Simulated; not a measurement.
Molecular dynamics of CH$_{3}$Cl$_{2}$InSe (part 1 of 3)

- system: CH$_{3}$Cl$_{2}$InSe
- method: UKS revPBE/def2-SVP

The geometry comes from this level: PBE0-D4/def2-TZVP. Figures and captions count atoms from 1; the log counts them from 0 in places.

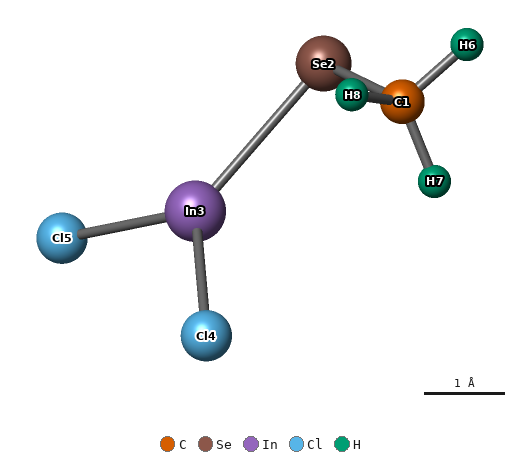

*The starting structure (ball-and-stick view, seen at a tilt; atoms are numbered from 1 in the order of the input). Sticks mark near contacts.*

Bond lengths as drawn: Cl–In 2.31 to 2.32 Å, C–H 1.09 Å, C–Se 1.96 Å and In–Se 2.47 Å.

## Input
```yaml
crystal:
  periodic: [false, false, false]
  atoms:
    - {symbol: C, position_ang: [-1.233857, -0.002400, 0.969508]}
    - {symbol: Se, position_ang: [0.288125, 1.235984, 0.893853]}
    - {symbol: In, position_ang: [1.471211, 0.183947, -0.996957]}
    - {symbol: Cl, position_ang: [0.564537, -1.718665, -1.970318]}
    - {symbol: Cl, position_ang: [3.454926, 0.932798, -1.909135]}
    - {symbol: H, position_ang: [-1.815621, 0.312874, 1.834295]}
    - {symbol: H, position_ang: [-0.892293, -1.024253, 1.109186]}
    - {symbol: H, position_ang: [-1.837028, 0.079735, 0.069568]}
basis:
  gaussian: {orbitals: def2-SVP}
magnetization: {spin_polarized: true, initial_magnetization: 0}
hamiltonian: {xc: {name: revPBE}}
md: {timestep: 0.5 fs, n_steps: 50, ensemble: nve, temperature: 1000, initial_velocities: maxwell_boltzmann, seed: 817}
```

Command:
```bash
dft run in.yaml --threads 4 --pin off --events-out ev --progress --plain --max-ram 10444MiB
```

## The program's output
```
Functional definition: revPBE
  name "revPBE"
  cite "Zhang & Yang, Phys. Rev. Lett. 80, 890 (1998) doi:10.1103/PhysRevLett.80.890"
  cite "Perdew, Burke & Ernzerhof, Phys. Rev. Lett. 77, 3865 (1996) doi:10.1103/PhysRevLett.77.3865"
  parameter kappa = 1.245
  parameter beta = 0.06672455060314922
  exchange = pbe_x(kappa = kappa, mu = beta*pi^2/3)
  correlation = pbe_c(beta = beta)
1384 factors; their error is unknown
mean field evaluation 1: about -96626.1986 eV, gradient 3.6e1 eV
mean field evaluation 2: about -96611.8785 eV, gradient 5.8e1 eV
mean field evaluation 4: about -96632.7892 eV, gradient 3.4e0 eV
mean field evaluation 8: about -96632.8604 eV, gradient 1.0e-1 eV
mean field evaluation 16: about -96632.7276 eV, gradient 2.1e-4 eV
mean field -96632.72763400 eV, -3551.1872405340 hartree, gradient 3.4e-5 eV, S^2 0.000000; 0 other end points of the search recorded, 0 dependent functions left out
the calculation of the forces begins
reference -96632.72769045 eV, -3551.1872426088 hartree; 49, 49 occupied and 74, 74 virtual orbitals, 1384 factors
md step     0: t =     0.00 fs  T =  1000.0 K  F+E_penalty+E_count = -96632.72763400 eV  E_kin = 0.775560 eV  conserved = -96631.95207400 eV  (29 SCF iters)
these checks for a lower state are left out or cut short: starts, cluster_reference, orbital_swaps, neighbouring_geometries, increment
1384 factors; their error is unknown
mean field -96632.69548757 eV, -3551.1860591747 hartree, gradient 6.5e-6 eV, S^2 0.000000; 0 other end points of the search recorded, 0 dependent functions left out
the calculation of the forces begins
reference -96632.69554395 eV, -3551.1860612465 hartree; 49, 49 occupied and 74, 74 virtual orbitals, 1384 factors
md step     1: t =     0.50 fs  T =   959.4 K  F+E_penalty+E_count = -96632.69548757 eV  E_kin = 0.744037 eV  conserved = -96631.95145022 eV  (31 SCF iters)
[... from here on the SCF iterations and repeated set-up lines of each step are left out, up to the last step ...]
md step     2: t =     1.00 fs  T =   898.4 K  F+E_penalty+E_count = -96632.64752624 eV  E_kin = 0.696793 eV  conserved = -96631.95073353 eV  (31 SCF iters)
md step     3: t =     1.50 fs  T =   831.1 K  F+E_penalty+E_count = -96632.59477009 eV  E_kin = 0.644582 eV  conserved = -96631.95018760 eV  (31 SCF iters)
md step     4: t =     2.00 fs  T =   768.1 K  F+E_penalty+E_count = -96632.54573056 eV  E_kin = 0.595733 eV  conserved = -96631.94999792 eV  (32 SCF iters)
md step     5: t =     2.50 fs  T =   713.6 K  F+E_penalty+E_count = -96632.50357534 eV  E_kin = 0.553408 eV  conserved = -96631.95016773 eV  (32 SCF iters)
md step     6: t =     3.00 fs  T =   664.7 K  F+E_penalty+E_count = -96632.46599763 eV  E_kin = 0.515479 eV  conserved = -96631.95051907 eV  (32 SCF iters)
md step     7: t =     3.50 fs  T =   615.0 K  F+E_penalty+E_count = -96632.42780409 eV  E_kin = 0.476999 eV  conserved = -96631.95080535 eV  (32 SCF iters)
md step     8: t =     4.00 fs  T =   559.3 K  F+E_penalty+E_count = -96632.38460041 eV  E_kin = 0.433749 eV  conserved = -96631.95085099 eV  (33 SCF iters)
md step     9: t =     4.50 fs  T =   496.3 K  F+E_penalty+E_count = -96632.33551826 eV  E_kin = 0.384898 eV  conserved = -96631.95061993 eV  (32 SCF iters)
md step    10: t =     5.00 fs  T =   430.3 K  F+E_penalty+E_count = -96632.28389512 eV  E_kin = 0.333701 eV  conserved = -96631.95019370 eV  (33 SCF iters)
md step    11: t =     5.50 fs  T =   369.3 K  F+E_penalty+E_count = -96632.23614416 eV  E_kin = 0.286439 eV  conserved = -96631.94970532 eV  (33 SCF iters)
md step    12: t =     6.00 fs  T =   323.0 K  F+E_penalty+E_count = -96632.19975610 eV  E_kin = 0.250475 eV  conserved = -96631.94928158 eV  (32 SCF iters)
md step    13: t =     6.50 fs  T =   299.5 K  F+E_penalty+E_count = -96632.18131849 eV  E_kin = 0.232305 eV  conserved = -96631.94901318 eV  (34 SCF iters)
md step    14: t =     7.00 fs  T =   304.4 K  F+E_penalty+E_count = -96632.18504356 eV  E_kin = 0.236094 eV  conserved = -96631.94894993 eV  (33 SCF iters)
md step    15: t =     7.50 fs  T =   338.9 K  F+E_penalty+E_count = -96632.21194079 eV  E_kin = 0.262838 eV  conserved = -96631.94910303 eV  (33 SCF iters)
md step    16: t =     8.00 fs  T =   399.9 K  F+E_penalty+E_count = -96632.25961619 eV  E_kin = 0.310167 eV  conserved = -96631.94944874 eV  (33 SCF iters)
md step    17: t =     8.50 fs  T =   480.6 K  F+E_penalty+E_count = -96632.32265204 eV  E_kin = 0.372723 eV  conserved = -96631.94992942 eV  (33 SCF iters)
md step    18: t =     9.00 fs  T =   571.3 K  F+E_penalty+E_count = -96632.39353604 eV  E_kin = 0.443078 eV  conserved = -96631.95045780 eV  (32 SCF iters)
md step    19: t =     9.50 fs  T =   661.6 K  F+E_penalty+E_count = -96632.46405533 eV  E_kin = 0.513127 eV  conserved = -96631.95092856 eV  (32 SCF iters)
md step    20: t =    10.00 fs  T =   742.3 K  F+E_penalty+E_count = -96632.52693309 eV  E_kin = 0.575686 eV  conserved = -96631.95124697 eV  (32 SCF iters)
md step    21: t =    10.50 fs  T =   807.1 K  F+E_penalty+E_count = -96632.57728866 eV  E_kin = 0.625929 eV  conserved = -96631.95135982 eV  (30 SCF iters)
md step    22: t =    11.00 fs  T =   853.8 K  F+E_penalty+E_count = -96632.61345233 eV  E_kin = 0.662178 eV  conserved = -96631.95127459 eV  (30 SCF iters)
md step    23: t =    11.50 fs  T =   884.2 K  F+E_penalty+E_count = -96632.63683840 eV  E_kin = 0.685778 eV  conserved = -96631.95106036 eV  (31 SCF iters)
md step    24: t =    12.00 fs  T =   902.6 K  F+E_penalty+E_count = -96632.65087079 eV  E_kin = 0.700039 eV  conserved = -96631.95083138 eV  (31 SCF iters)
md step    25: t =    12.50 fs  T =   913.5 K  F+E_penalty+E_count = -96632.65920061 eV  E_kin = 0.708482 eV  conserved = -96631.95071909 eV  (30 SCF iters)
md step    26: t =    13.00 fs  T =   919.2 K  F+E_penalty+E_count = -96632.66367935 eV  E_kin = 0.712861 eV  conserved = -96631.95081786 eV  (31 SCF iters)
md step    27: t =    13.50 fs  T =   917.8 K  F+E_penalty+E_count = -96632.66294259 eV  E_kin = 0.711829 eV  conserved = -96631.95111312 eV  (31 SCF iters)
md step    28: t =    14.00 fs  T =   904.1 K  F+E_penalty+E_count = -96632.65264242 eV  E_kin = 0.701183 eV  conserved = -96631.95145968 eV  (31 SCF iters)
md step    29: t =    14.50 fs  T =   871.6 K  F+E_penalty+E_count = -96632.62761776 eV  E_kin = 0.675962 eV  conserved = -96631.95165557 eV  (31 SCF iters)
md step    30: t =    15.00 fs  T =   816.6 K  F+E_penalty+E_count = -96632.58491600 eV  E_kin = 0.633353 eV  conserved = -96631.95156319 eV  (31 SCF iters)
md step    31: t =    15.50 fs  T =   741.1 K  F+E_penalty+E_count = -96632.52591289 eV  E_kin = 0.574737 eV  conserved = -96631.95117541 eV  (32 SCF iters)
md step    32: t =    16.00 fs  T =   652.3 K  F+E_penalty+E_count = -96632.45651037 eV  E_kin = 0.505915 eV  conserved = -96631.95059499 eV  (32 SCF iters)
md step    33: t =    16.50 fs  T =   561.8 K  F+E_penalty+E_count = -96632.38565441 eV  E_kin = 0.435687 eV  conserved = -96631.94996723 eV  (32 SCF iters)
md step    34: t =    17.00 fs  T =   481.9 K  F+E_penalty+E_count = -96632.32312936 eV  E_kin = 0.373707 eV  conserved = -96631.94942270 eV  (32 SCF iters)
md step    35: t =    17.50 fs  T =   423.5 K  F+E_penalty+E_count = -96632.27750297 eV  E_kin = 0.328451 eV  conserved = -96631.94905151 eV  (32 SCF iters)
md step    36: t =    18.00 fs  T =   394.2 K  F+E_penalty+E_count = -96632.25466146 eV  E_kin = 0.305760 eV  conserved = -96631.94890110 eV  (32 SCF iters)
md step    37: t =    18.50 fs  T =   397.2 K  F+E_penalty+E_count = -96632.25701329 eV  E_kin = 0.308031 eV  conserved = -96631.94898262 eV  (32 SCF iters)
md step    38: t =    19.00 fs  T =   430.7 K  F+E_penalty+E_count = -96632.28329009 eV  E_kin = 0.334014 eV  conserved = -96631.94927635 eV  (32 SCF iters)
md step    39: t =    19.50 fs  T =   488.9 K  F+E_penalty+E_count = -96632.32887400 eV  E_kin = 0.379143 eV  conserved = -96631.94973134 eV  (32 SCF iters)
md step    40: t =    20.00 fs  T =   562.6 K  F+E_penalty+E_count = -96632.38663440 eV  E_kin = 0.436369 eV  conserved = -96631.95026561 eV  (33 SCF iters)
md step    41: t =    20.50 fs  T =   641.4 K  F+E_penalty+E_count = -96632.44825058 eV  E_kin = 0.497478 eV  conserved = -96631.95077263 eV  (32 SCF iters)
md step    42: t =    21.00 fs  T =   715.3 K  F+E_penalty+E_count = -96632.50588995 eV  E_kin = 0.554749 eV  conserved = -96631.95114145 eV  (32 SCF iters)
md step    43: t =    21.50 fs  T =   777.0 K  F+E_penalty+E_count = -96632.55391036 eV  E_kin = 0.602619 eV  conserved = -96631.95129097 eV  (31 SCF iters)
md step    44: t =    22.00 fs  T =   823.8 K  F+E_penalty+E_count = -96632.59007494 eV  E_kin = 0.638871 eV  conserved = -96631.95120428 eV  (31 SCF iters)
md step    45: t =    22.50 fs  T =   857.2 K  F+E_penalty+E_count = -96632.61576859 eV  E_kin = 0.664819 eV  conserved = -96631.95094916 eV  (32 SCF iters)
md step    46: t =    23.00 fs  T =   882.3 K  F+E_penalty+E_count = -96632.63492536 eV  E_kin = 0.684254 eV  conserved = -96631.95067098 eV  (32 SCF iters)
md step    47: t =    23.50 fs  T =   904.2 K  F+E_penalty+E_count = -96632.65178504 eV  E_kin = 0.701234 eV  conserved = -96631.95055063 eV  (31 SCF iters)
md step    48: t =    24.00 fs  T =   925.1 K  F+E_penalty+E_count = -96632.66816256 eV  E_kin = 0.717448 eV  conserved = -96631.95071503 eV  (31 SCF iters)
md step    49: t =    24.50 fs  T =   941.8 K  F+E_penalty+E_count = -96632.68157182 eV  E_kin = 0.730432 eV  conserved = -96631.95113949 eV  (32 SCF iters)
these checks for a lower state are left out or cut short: starts, cluster_reference, orbital_swaps, neighbouring_geometries, increment
1384 factors; their error is unknown
mean field -96632.68561665 eV, -3551.1856964249 hartree, gradient 2.6e-5 eV, S^2 0.000000; 0 other end points of the search recorded, 0 dependent functions left out
the calculation of the forces begins
reference -96632.68567396 eV, -3551.1856985312 hartree; 49, 49 occupied and 74, 74 virtual orbitals, 1384 factors
1384 factors; their error is unknown
mean field evaluation 416: about -96632.7986 eV, gradient 1.8e0 eV
mean field -96632.68561665 eV, -3551.1856964249 hartree, gradient 2.6e-5 eV, S^2 0.000000; 1 other end points of the search recorded, 0 dependent functions left out
the calculation of the forces begins
reference -96632.68567396 eV, -3551.1856985312 hartree; 49, 49 occupied and 74, 74 virtual orbitals, 1384 factors
md step    50: t =    25.00 fs  T =   946.4 K  F+E_penalty+E_count = -96632.68561665 eV  E_kin = 0.733986 eV  conserved = -96631.95163016 eV  (33 SCF iters)
```

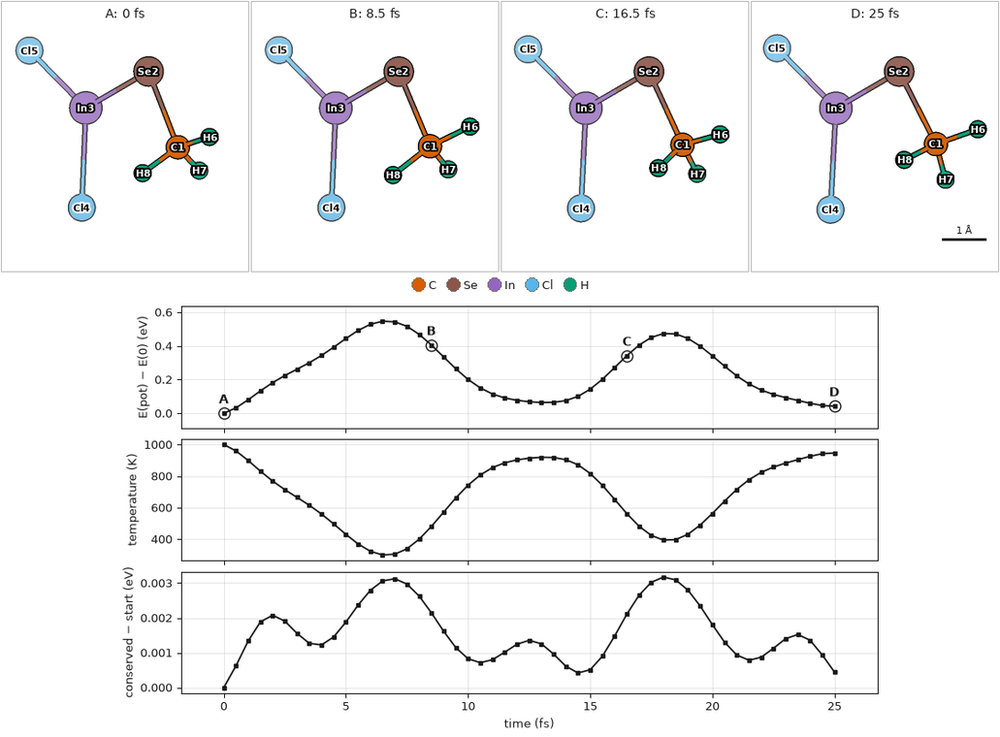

*Frames of the molecular dynamics (ball-and-stick, seen at a tilt) above the curves, on which the letters mark them.*

The trajectory kept here has 51 frames over 25 fs. The temperature starts at 1000 K, ranges from 300 to 1000 K and averages 727 K over the second half. The potential energy ends 0.042 eV above its first value. The conserved quantity stays within 0.0032 eV. After an unweighted best fit of the last frame on the first, the root-mean-square displacement is 0.28 Å.

```
Total energy: -96632.68567396 eV, -3551.1856985312 hartree
Atom 0 at    -1.388120     0.085908     1.189812 Å, force     0.183613     1.532288     0.365490 eV/Å
Atom 1 at     0.251063     1.246777     0.906827 Å, force    -0.180466    -0.314458     0.304065 eV/Å
Atom 2 at     1.500095     0.157938    -1.007929 Å, force    -0.119187     0.140600     0.138557 eV/Å
Atom 3 at     0.562329    -1.751600    -2.024724 Å, force    -0.087580    -0.290020    -0.153698 eV/Å
Atom 4 at     3.514530     0.985536    -1.943784 Å, force     0.010033     0.011716     0.028261 eV/Å
Atom 5 at    -1.666097     0.216866     2.261456 Å, force     0.002021     0.211618    -0.335936 eV/Å
Atom 6 at    -1.314963    -0.956089     0.999599 Å, force     0.733271    -1.600997    -0.348849 eV/Å
Atom 7 at    -2.130786     0.475960     0.492239 Å, force    -0.541705     0.309253     0.002110 eV/Å
Dipole moment:    -0.457872     0.053533     0.441402 e Å
```

## Trajectory as extended XYZ (Å, eV, eV/Å), 51 frames, from step=0 to step=50
```
8
Properties=species:S:1:pos:R:3:forces:R:3 step=0 time_fs=0.0 energy=-96632.72763 temperature=1000.0
C    -1.2339   -0.0024    0.9695    0.1545   0.1158  -0.0140
Se    0.2881    1.2360    0.8939    0.0629   0.5809   0.4824
In    1.4712    0.1839   -0.9970   -0.0962   0.1198   0.1761
Cl    0.5645   -1.7187   -1.9703   -0.3262  -0.7101  -0.3710
Cl    3.4549    0.9328   -1.9091    0.7832   0.3076  -0.3489
H    -1.8156    0.3129    1.8343   -0.3406   0.1580   0.4757
H    -0.8923   -1.0243    1.1092    0.1441  -0.5932   0.0912
H    -1.8370    0.0797    0.0696   -0.3816   0.0212  -0.4914
8
Properties=species:S:1:pos:R:3:forces:R:3 step=1 time_fs=0.5 energy=-96632.69549 temperature=959.4
C    -1.2409    0.0010    0.9726    0.5354   0.3941   0.0832
Se    0.2874    1.2358    0.8939    0.0981   0.5844   0.4411
In    1.4719    0.1833   -0.9973   -0.0967   0.1414   0.2017
Cl    0.5651   -1.7181   -1.9708   -0.3357  -0.7230  -0.3777
Cl    3.4551    0.9334   -1.9094    0.7846   0.3078  -0.3504
H    -1.7794    0.3088    1.8601   -0.6123   0.2431   0.5171
H    -0.8953   -1.0059    1.1062    0.3407  -1.0862   0.1527
H    -1.8227    0.0721    0.0696   -0.7140   0.1385  -0.6678
8
Properties=species:S:1:pos:R:3:forces:R:3 step=2 time_fs=1.0 energy=-96632.64753 temperature=898.4
C    -1.2479    0.0045    0.9757    0.8131   0.6496   0.2318
Se    0.2866    1.2356    0.8940    0.1325   0.5885   0.3999
In    1.4725    0.1826   -0.9977   -0.0963   0.1624   0.2255
Cl    0.5655   -1.7176   -1.9712   -0.3446  -0.7352  -0.3839
Cl    3.4552    0.9341   -1.9096    0.7854   0.3077  -0.3516
H    -1.7446    0.3052    1.8871   -0.8110   0.2884   0.4655
H    -0.8976   -0.9902    1.1037    0.5158  -1.5042   0.2002
H    -1.8101    0.0648    0.0680   -0.9949   0.2426  -0.7873
8
Properties=species:S:1:pos:R:3:forces:R:3 step=3 time_fs=1.5 energy=-96632.59477 temperature=831.1
C    -1.2547    0.0081    0.9788    0.9983   0.8255   0.4166
Se    0.2859    1.2355    0.8942    0.1654   0.5941   0.3594
In    1.4731    0.1820   -0.9981   -0.0954   0.1826   0.2474
Cl    0.5660   -1.7171   -1.9717   -0.3529  -0.7464  -0.3897
Cl    3.4555    0.9348   -1.9099    0.7856   0.3073  -0.3525
H    -1.7118    0.3024    1.9152   -0.9407   0.2922   0.3101
H    -0.8986   -0.9780    1.1016    0.6419  -1.7847   0.2267
H    -1.7999    0.0580    0.0645   -1.2022   0.3294  -0.8180
```

Time and hardware: a run of the calculation behind this (8 atoms in its input) needed 2.3 min of wall time on 4 threads of Arm Neoverse V1. The host was shared, and the program was a development build.
